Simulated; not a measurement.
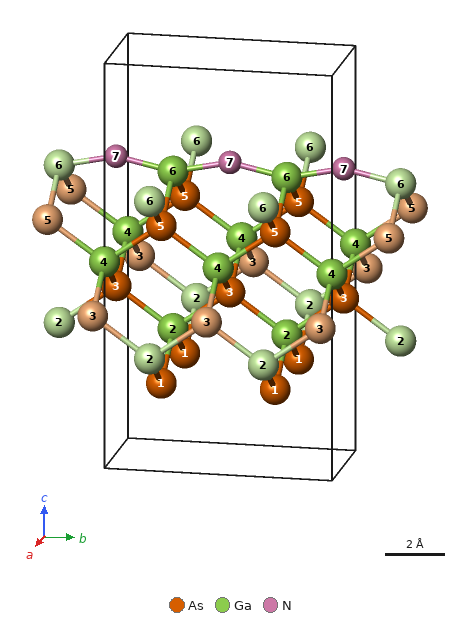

Fig. 1: The structure as given in the input (ball-and-stick view of the 1 × 2 repeat of the cell, with the vacuum cut short, seen slightly off an axis; neighbours outside the cell are drawn fainter; atoms are numbered from 1 in the order of the input). An atom can appear more than once, as a periodic image. Near neighbours in the periodic cell (some may lie outside the picture): As has 2 Ga at 2.45 Å; Ga has 4 As at 2.44 to 2.45 Å; As has 4 Ga at 2.44 to 2.45 Å; Ga has 2 As at 2.45 Å and 2 N at 2.05 Å; N has 2 Ga at 2.05 Å.

Single-point calculation, with input and output: Ga$_{3}$As$_{3}$N (part 1 of 3)

System: Ga$_{3}$As$_{3}$N (slab, 7 atoms in the cell).
Method: DFT, PBEsol, plane waves, PAW, spin-polarised.

The structure derives from an entry of the Crystallography Open Database. Figures and captions count atoms from 1; the log counts them from 0 in places.

Output:
```
band count auto-derived: 58 (N_el = 89.0; filled up to band 45; 56 by the electrons, moments and atoms)
Engine: dft, aarch64-unknown-linux-gnu
Pseudopotentials: kind: paw
Pseudopotential: As, paw, valence charge 15, recommended cutoff 420 eV (normal), As.paw
Pseudopotential: Ga, paw, valence charge 13, recommended cutoff 420 eV (normal), Ga.paw
Pseudopotential: N, paw, valence charge 5, recommended cutoff 420 eV (normal), N.paw
Functional definition: PBEsol
  exchange = pbesol_x
  correlation = pbesol_c
Crystal: 7 atoms, lattice volume = 417.375 Å³
Basis set: ecut = 420 eV, 8175 PW (Γ), exchange–correlation on 54×54×360 points (8 copies of the dense FFT grid, shifted against one another)
Bands: 58, of which v1, the nominal top of the filled ones, is band 45 counted from 1 (44 counted from 0)
Symmetry: 4 space group operations
k-points: 16 of 49
Non-local potential: As, projectors of the file, l = 0: 2, l = 1: 2, l = 2: 3, l = 3: 1
Non-local potential: Ga, projectors of the file, l = 0: 2, l = 1: 2, l = 2: 3, l = 3: 1
Non-local potential: N, projectors of the file, l = 0: 2, l = 1: 2, l = 2: 1
PAW form: soft (Blöchl's): semilocal exchange-correlation on the pseudo side does not see the compensation charge
PAW frozen core: As, regenerated for the run's functional, and the local potential with it (the file was generated under x = pbe(κ = 0.804, μ = 0.2195149727645171), c = pbe(β = 0.06672455060314922))
PAW frozen core: Ga, regenerated for the run's functional, and the local potential with it (the file was generated under x = pbe(κ = 0.804, μ = 0.2195149727645171), c = pbe(β = 0.06672455060314922))
PAW frozen core: N, regenerated for the run's functional, and the local potential with it (the file was generated under x = pbe(κ = 0.804, μ = 0.2195149727645171), c = pbe(β = 0.06672455060314922))
PAW one-centre angular grid: As, 590 points (default); XC on 64 Gauss nodes
PAW one-centre angular grid: Ga, 590 points (default); XC on 64 Gauss nodes
PAW one-centre angular grid: N, 110 points (default); XC on 64 Gauss nodes
Initial density: superposition of atomic densities (neutral atoms: chi_scale 0, normalization atom)
Starting moments: Σ|m| = 3 μB on 1 of 7 sites
Initial wavefunctions: pseudopotential atomic-orbital guess
Functional: x = pbesol(κ = 0.804, μ = 0.12345679012345678), c = pbesol(β = 0.046)
```

The run behind this (7 atoms in its input) took 2 min (wall time) on 2 threads of Arm Neoverse V1, with a peak memory of 0.97 GiB. Launch command: `dft run input.yaml --threads 2 --pin off --max-ram 5120MiB --backend cpu --events-out ev --progress --plain --runs-dir out`. The host was shared with other jobs. The program was a development build.
